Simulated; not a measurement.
## Single-point calculation, with input and output: FeCo3 (part 1 of 3)

The run: single-point calculation of FeCo3 (4 atoms in the cell). Method and program: DFT PBEsol, scalar-relativistic, plane waves, PAW, spin-polarised.

The structure derives from a Materials Project entry. It belongs to a series of runs on one base structure; here: small parallel starting moments. Figures and captions count atoms from 1; the log counts them from 0 in places.

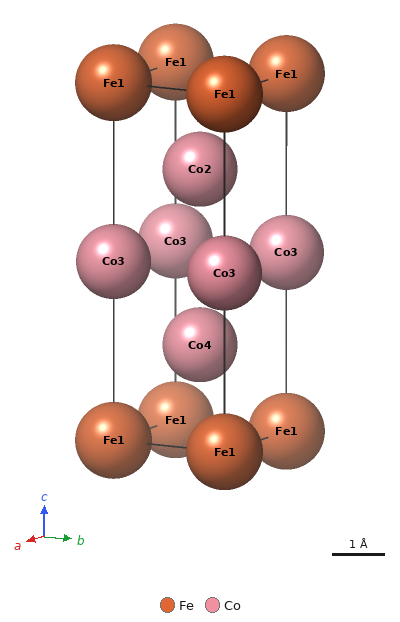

The structure (spheres-only view of the cell of the calculation, seen at an oblique angle; atoms are numbered from 1 in the order of the input). An atom can appear more than once, as a periodic image.

## Input
```yaml
crystal:
  lattice:
    - [2.46601, 0.0, 0.0]
    - [0.0, 2.46601, 0.0]
    - [0.0, 0.0, 7.063459]
  atoms:
    - { symbol: Fe, position: [0.0, 0.0, 0.0], spin: 0.5 }
    - { symbol: Co, position: [0.5, 0.5, 0.745404], spin: 0.5 }
    - { symbol: Co, position: [0.0, 0.0, 0.5], spin: 0.5 }
    - { symbol: Co, position: [0.5, 0.5, 0.254596], spin: 0.5 }
basis:
  ecutwfc: 420
kpoints:
  mp_grid: { grid: [16, 16, 6] }
hamiltonian:
  xc: pbesol
scf:
  occupations: { method: gaussian, width: 0.1 }
  lower_state_search: "off"
output:
  forces: true
  stress: true
  eigenvalues: true
  populations: true
magnetization:
  spin_polarized: true
```

Command:
```bash
dft run input.yaml --threads 1 --pin off --max-ram 2560MiB --backend cpu --events-out ev --progress --plain --runs-dir out
```

## Log
```
Engine: dft, x86_64-unknown-linux-gnu
Pseudopotentials: kind: paw
Pseudopotential: Fe, paw, valence charge 16, recommended cutoff 420 eV (normal), Fe.paw
Pseudopotential: Co, paw, valence charge 17, recommended cutoff 420 eV (normal), Co.paw
Functional definition: PBEsol
  exchange = pbesol_x
  correlation = pbesol_c
Crystal: 4 atoms, lattice volume = 42.954 Å³
Basis set: ecut = 420 eV, 807 PW (Γ), exchange–correlation on 36×36×96 points (8 copies of the dense FFT grid, shifted against one another)
Bands: 42, of which v1, the nominal top of the filled ones, is band 34 counted from 1 (33 counted from 0)
Symmetry: 16 space group operations
Space group: P4/mmm (ITA 123), of the structure as read, at distance tolerance 3.5e-5 Å
Magnetic group: BNS 123.339 (UNI 999), of the structure as read, at distance tolerance 3.5e-5 Å
k-points: 180 of 1536
Non-local potential: Fe, projectors of the file, l = 0: 3, l = 1: 2, l = 2: 3, l = 3: 1
Non-local potential: Co, projectors of the file, l = 0: 3, l = 1: 2, l = 2: 3, l = 3: 1
PAW form: soft (Blöchl's): semilocal exchange-correlation on the pseudo side does not see the compensation charge
PAW frozen core: Fe, regenerated for the run's functional, and the local potential with it (the file was generated under x = pbe(κ = 0.804, μ = 0.2195149727645171), c = pbe(β = 0.06672455060314922))
PAW frozen core: Co, regenerated for the run's functional, and the local potential with it (the file was generated under x = pbe(κ = 0.804, μ = 0.2195149727645171), c = pbe(β = 0.06672455060314922))
PAW one-centre angular grid: Fe, 590 points (default); XC on 64 Gauss nodes
PAW one-centre angular grid: Co, 590 points (default); XC on 64 Gauss nodes
Initial density: superposition of atomic densities (chi_scale 0.1, normalization cell)
Starting moments: Σ|m| = 2 μB on 4 of 4 sites
Initial wavefunctions: pseudopotential atomic-orbital guess
Functional: x = pbesol(κ = 0.804, μ = 0.12345679012345678), c = pbesol(β = 0.046)
```

Timing: a run of the PBEsol single point behind this (4 atoms in its input) took 1.8 min on one thread of Intel Xeon Platinum 8259CL (Skylake/Cascade Lake), with a peak memory of 0.73 GiB. The host was shared, and the program was a development build.
